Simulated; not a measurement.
# ZnGa2S4 (P-42m): Bi_Zn, q = 0, part 2 of 2

Aim: the structure, spin and electronic states of Bi_Zn in ZnGa2S4 (P-42m) with charge 0. The model is a cell of 56 host atoms with 1 Zn taken out and 1 Bi put in.

Plane-wave PAW DFT, PBEsol; relaxation and single points of a defect supercell.

So far: The structure; Geometry, PBEsol.

### Step 3. Single point

Level of this step: plane-wave PAW DFT, PBEsol; single point of a neutral defect supercell on the structure relaxed with PBEsol.

The relaxed structure is kept and the sampling changed to a 2×2×2 shifted mesh. This run also reports how far each state near the gap is spread, and the spin density at the nuclei.

The sampling is now a 2×2×2 shifted mesh.

Contents of q0_M1.point/input.yaml:

```yaml
crystal:
  checkpoint: "../q0_M1.relax.run"
  host: checkpoint
basis:
  ecutwfc: 420
  xc_grid: 2
hamiltonian:
  xc: pbesol
kpoints:
  mp_grid: { grid: [2, 2, 2], shift: [0.5, 0.5, 0.5] }
magnetization:
  spin_polarized: true
  initial_magnetization: 1
  spin_locking: { lock_magnetization: hard }
scf:
  occupations: { method: fermi_dirac, width: 0.01 }
  max_iter: 100
output:
  forces: true
  eigenvalues: true
  charged_corrections:
    epsilon: [6.37, 6.37, 6.3]
    static_epsilon: [9.81, 9.81, 9.2]
    defect_position: [0.5, 0.5, 0.5]
  eigenstates: { localisation: true }
  populations: true
  efg: {}
checkpoint:
  read: "../q0_M1.relax.run"
  write: "../q0_M1.point.run"
  compress: false
  write_wavefunctions: false
  write_every: 100000
```

Run with:

```
$ dft run input.yaml --threads 4 --pin off --max-ram 6594MiB --backend cpu --events-out ev --progress --plain --runs-dir out
```

Numbers of over 12 decimals in the logs are rounded to 6 here.

The program printed:

```text
[...]
crystal.checkpoint: the structure is that of <dir>, a `relax` run, at its step 6: its result, under pbesol at a charge of 0 e; 56 atoms read, 0 with a starting moment; crystal.structure_sha256 for this input is
Bi: output.efg is read without spin–orbit coupling, which moves field gradients at and beside such atoms by some per cent and up to a factor of two; PAW files take it under magnetization.noncollinear and magnetization.spin_orbit
[...]
Crystal: 56 atoms, lattice volume = 1133.260 Å³
Basis set: ecut = 420 eV, 22207 PW (Γ), exchange–correlation on 144×144×144 points (8 copies of the dense FFT grid, shifted against one another)
Bands: 306, of which v1, the nominal top of the filled ones, is band 250 counted from 1 (249 counted from 0)
Symmetry: 1 space group operations
[...]
k-points: 4 of 8 (time reversal used)
[...]
Stability of the state it starts from, as read at its close in the collinear treatment: not read negative (Ritz values of 1 − χ₀K, real part plus size of imaginary part, from 1.1 to 1.2, by its mixing steps under no symmetry); [...]
Starting moments: Σ|m| = 1 μB on 56 of 56 sites; this step starts from the density that it was given
[...]
iter 1 solved again at ethr=7.83e-5 eV; its pass at ethr=3.10e-3 eV (dr2=3.90e-1 eV) is discarded
[...]
SCF iter  10: F=-123454.021263 eV  HF=-123454.021263 eV  |F-HF|=2.04e-10  |Δ(HF+E_count)|=   2.24e-8  Δρ=2.42e-7 (↑2.42e-7 ↓2.38e-7)  dr2=4.22e-9  dr2_m=4.05e-11  M=1.000 μB ∫|m|=1.047 μB  ethr=5.92e-12  ⟨swp⟩=3.0  Hψ=5536  notcnv=0
SCF 1 converged in 10 iterations: F = -123454.021263 eV  dr2 = 4.22e-9
[...]
SCF converged after 10 iterations
[...]
Magnetization: 1.0000 μB (250.0000 up, 249.0000 down)
Absolute magnetization: 1.0154 μB (∫|ρ↑−ρ↓|, with the PAW one-centre terms)
[...]
Per-site moments (μB) at R_I (Å): [(0.000459185, 0.955945), (0.00879407, 0.940975), (0.00874189, 0.941014), [... 53 left out ...]
Free energy (F): -123454.021263 eV
[...]
Internal energy: -123454.019555 eV  (E = F + TS)
E sigma→0 (E₀):  -123454.020409 eV
Entropy (-TS):   -0.001708 eV (-0.030 meV/atom)
Fermi energy:    8.512347 (↑ 8.526798, ↓ 7.482163) eV
[...]
--- Forces (eV/Å), atoms counted from 1 ---
  atom   1  Zn    -0.00311283    -0.00089458     0.00350274
  atom   2  Ga    -0.02136256     0.02122699     0.02175862
  [... 8 atoms left out ...]
  atom  11  S     -0.05490080    -0.05071559     0.15299996
  [... 9 atoms left out ...]
  atom  21  S     -0.05667461     0.06049761    -0.15767983
  [... 2 atoms left out ...]
  atom  24  Ga     0.09773901    -0.08482908    -0.09030273
  [... 9 atoms left out ...]
  atom  34  S      0.05066209    -0.04892590    -0.15061254
  [... 9 atoms left out ...]
  atom  44  Ga    -0.08950219    -0.10059068     0.09057054
  atom  45  Ga    -0.10201267    -0.08315675     0.08567948
  [... 4 atoms left out ...]
  atom  50  Bi     0.00952470    -0.01114886     0.00247302
  atom  51  Ga     0.08422761    -0.09832616    -0.08439576
  atom  52  Ga    -0.10064927     0.08616547    -0.08928177
  [... 1 atom left out ...]
  atom  54  S      0.05393191     0.05439133     0.15168134
  [... 2 atoms left out ...]
  max |Σ_I F_I| component: 1.42e-6 eV/Å
--- PAW observables at the nuclei: V_zz in 10²¹ V/m², potentials from the cell's mean, atoms counted from 1 ---
  [... 20 lines on atoms farther from the defect left out ...]
  atom  11  S  V_zz =    +5.775415   η = 0.8921   by run symmetry: allowed
            electrostatic potential = -1633.074545 V   contact ρ = 19704.127034 e/Å³   contact ρ_s (e/Å³): all electrons +0.690727, valence +0.686224
  [... 18 lines on atoms farther from the defect left out ...]
  atom  21  S  V_zz =    +5.782201   η = 0.9010   by run symmetry: allowed
[...]
atom  24  Ga V_zz =    -2.393313   η = 0.7882   by run symmetry: allowed
[...]
atom  34  S  V_zz =    +5.787802   η = 0.8826   by run symmetry: allowed
[...]
atom  44  Ga V_zz =    -2.389573   η = 0.8067   by run symmetry: allowed
[...]
atom  45  Ga V_zz =    -2.400316   η = 0.7777   by run symmetry: allowed
[...]
atom  50  Bi V_zz =    -6.788243   η = 0.0447   by run symmetry: allowed
[...]
atom  51  Ga V_zz =    -2.382243   η = 0.7779   by run symmetry: allowed
[...]
atom  52  Ga V_zz =    -2.395935   η = 0.7962   by run symmetry: allowed
[...]
atom  54  S  V_zz =    +5.786989   η = 0.8870   by run symmetry: allowed
[...]
--- Band table (eV; the first three rows and the last of 8) ---
[...]
[... further k-points left out ...]
--- Löwdin populations: 56 sites ---
  site symbol       q [e]    m [muB]
     0     Zn     10.7060     0.0013
     1     Ga     12.7706     0.0235
  [... 8 atoms left out ...]
    10      S      6.1671     0.0261
  [... 9 atoms left out ...]
    20      S      6.1675     0.0269
  [... 2 atoms left out ...]
    23     Ga     12.7875     0.0276
  [... 9 atoms left out ...]
    33      S      6.1672     0.0257
  [... 9 atoms left out ...]
    43     Ga     12.7875     0.0280
    44     Ga     12.7875     0.0278
  [... 4 atoms left out ...]
    49     Bi     14.2476     0.1556
    50     Ga     12.7873     0.0275
    51     Ga     12.7876     0.0281
  [... 1 atom left out ...]
    53      S      6.1673     0.0263
  [... 2 atoms left out ...]
  spilling = 0.006438 (of n_electrons = 499.000000)
```

It took 4.5 min on 4 threads of Arm Neoverse V1, shared host; peak memory 4.5 GiB; 18 min of CPU time.

Under PBEsol at a 2×2×2 shifted mesh the largest force component on this structure is 0.16 eV/Å, so it isn't at rest in these settings.

States next to the filling edge at the first k-point, on the run's own zero (eigenstates.tsv). The participation number counts the atoms that a state is spread over, of 56; bands count from 0.

```tsv
spin	band	energy (eV)	occupation	participation	largest share on	share
down	243	5.541	1.00	21.7	S5	0.13
down	244	5.718	1.00	19.4	S35	0.11
down	245	5.729	1.00	39.3	S26	0.05
down	246	5.801	1.00	18.6	S28	0.09
down	247	5.848	1.00	25.4	S6	0.07
down	248	6.425	1.00	9.8	S11	0.15
down	249	8.539	0.00	39.5	Bi50	0.08
down	250	8.614	0.00	41.2	Bi50	0.07
down	251	8.698	0.00	14.6	Bi50	0.22
down	252	8.774	0.00	13.2	Bi50	0.23
down	253	8.940	0.00	13.6	Bi50	0.22
up	244	5.706	1.00	18.9	S35	0.11
up	245	5.717	1.00	39.2	S26	0.05
up	246	5.791	1.00	18.1	S28	0.10
up	247	5.838	1.00	24.9	S6	0.07
up	248	6.391	1.00	9.9	S11	0.15
up	249	8.486	0.98	31.9	Bi50	0.11
up	250	8.567	0.02	31.5	Bi50	0.11
up	251	8.622	0.00	12.1	Bi50	0.24
up	252	8.704	0.00	16.9	Bi50	0.20
up	253	8.875	0.00	15.1	Bi50	0.21
up	254	8.979	0.00	38.7	Bi50	0.04
```

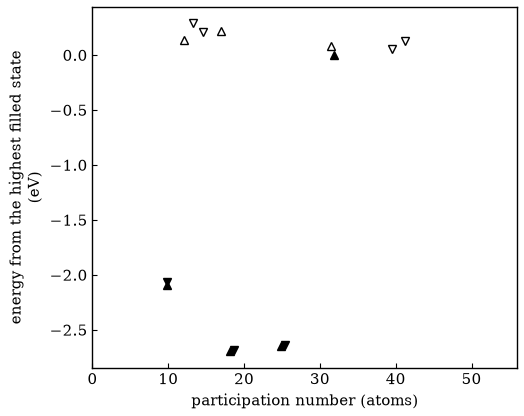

States next to the filling edge at the first k-point: energy against spread. Filled marks are occupied, open marks empty; triangles up and down are the spins.

Under PBEsol at the first k-point of a 2×2×2 shifted mesh, the highest filled state is spin up, spread over 32 of 56 atoms, and the lowest empty one, 0.05 eV above it, is spin down, spread over 40 of 56 atoms.

Valence electrons by atom (Löwdin), nearest atoms first, with the excess over far atoms of the same element, which can also hold differences between inequivalent host sites (the log counts sites from 0):

```tsv
atom	distance from the centre (Å)	electrons	excess
Bi50	0.00	14.248	-
S54	2.65	6.167	-0.167
S21	2.65	6.167	-0.166
S11	2.65	6.167	-0.167
S34	2.65	6.167	-0.167
Ga51	3.81	12.787	0.017
Ga52	3.81	12.788	0.017
Ga44	3.81	12.788	0.017
```

The largest moments in the atoms' spheres: Bi50 0.04, S21 0.02, S54 0.02, S11 0.02, S34 0.02, Ga52 0.01 μB.

Isotropic hyperfine couplings from the contact spin densities (Fermi contact term with core polarisation, no dipolar part), the largest:

```tsv
atom	isotope	distance from the centre (Å)	contact spin density (e/Å³)	A (MHz)
Ga23	69Ga	6.36	1.47	234.9
Ga2	69Ga	6.36	1.47	234.8
Ga10	69Ga	6.35	1.47	234.7
Ga31	69Ga	6.35	1.47	234.6
Ga38	69Ga	6.36	1.47	233.9
Ga3	69Ga	6.36	1.47	233.7
Ga16	69Ga	6.36	1.46	232.3
Ga9	69Ga	6.35	1.46	232.3
Bi50	209Bi	0.00	-2.10	-227.3
Ga37	69Ga	3.81	1.40	223.3
```

From the caveats of place-levels on the PBEsol run of this state at a 2×2×2 shifted mesh, each cut to its opening words:

- charge 0 (1 μB): a band-filling correction moves a carrier to the host's band edge, which changes its energy by -0.308 eV
- charge 0 (1 μB): its sublattices stand up to 0.0065 Å off the host's, which by the two runs' forces adds about -0.01 eV to its energy against the host's, and moves the band [...]
- charge 0 (1 μB): its displacements don't fall off away from the defect: farther atoms stand 0.045 Å off the host's places

### Step 4. What came out

| Property | Result |
| --- | --- |
| charge | 0 |
| total moment | 1.00 μB, locked in the input |
| energy gained in the first finished relaxation of this state as set up | 3.39 eV, from the randomly displaced start |
| largest displacement from the ideal sites | 0.33 Å |
| neighbours of Bi50 | S 2.65, S 2.65, S 2.65, S 2.65, Ga 3.81, Ga 3.81, Ga 3.81, Ga 3.81, Ga 3.81, Ga 3.81, Ga 3.81, Ga 3.81 Å |
| move of Bi50 off its site | 0.00 Å |
| highest filled state at the first k-point | spin up, spread over 32 of 56 atoms |
| lowest empty state at the first k-point | 0.05 eV above it, spin down, spread over 40 of 56 atoms |

At charge 0 the cell relaxes by 3.39 eV from its start (a figure that depends in part on that start) in its first finished relaxation; after the last one (PBEsol) atoms stand up to 0.33 Å from the ideal sites; at the first k-point the highest filled state is spread over 32 of 56 atoms and the lowest empty one lies 0.05 eV above it. place-levels (PBEsol) holds charge 0 at 1 μB, and puts (+1/0) at 2.03 eV (with band filling) and (0/−1) at 2.03 eV (with band filling) above the valence top, with a gap of 2.03 eV. The energy fell by 3.388 eV from the randomly displaced start; against the sites as typed, S34 ends farthest off, by 0.33 Å, once the mean shift is taken out. Under PBEsol at a 2×2×2 shifted mesh, the place-levels run that reads this state adds a band-filling term of -0.31 eV, which it does where it finds carriers beyond a band edge of the host. Under PBEsol the spin or a carrier reads as spread out; as far as it is, those hyperfine couplings shrink as the cell grows and aren't those of a centre alone. What this leaves open: PBEsol makes the gap too small and tends to spread out bound carriers; spin–orbit coupling, which can matter with heavy atoms, is left out; force components of up to 0.16 eV/Å remain in a run at the final settings.

[Logs are printed without paths, hosts, clocks, repeated set-up lines and the standing remarks that a program may print on its own settings, such as how far it seeks lower states.]

[Hosts, paths, dates, database ids (printed as entryN), source tags and the programs' standing remarks are cut or masked in the printed files.]

[A defect's name tells the site on which it was built; relaxed atoms can leave that site.]

[For some hosts the program warned that the k-mesh of the response run may be too coarse for force constants and the static dielectric constant; such warnings are not shown here.]
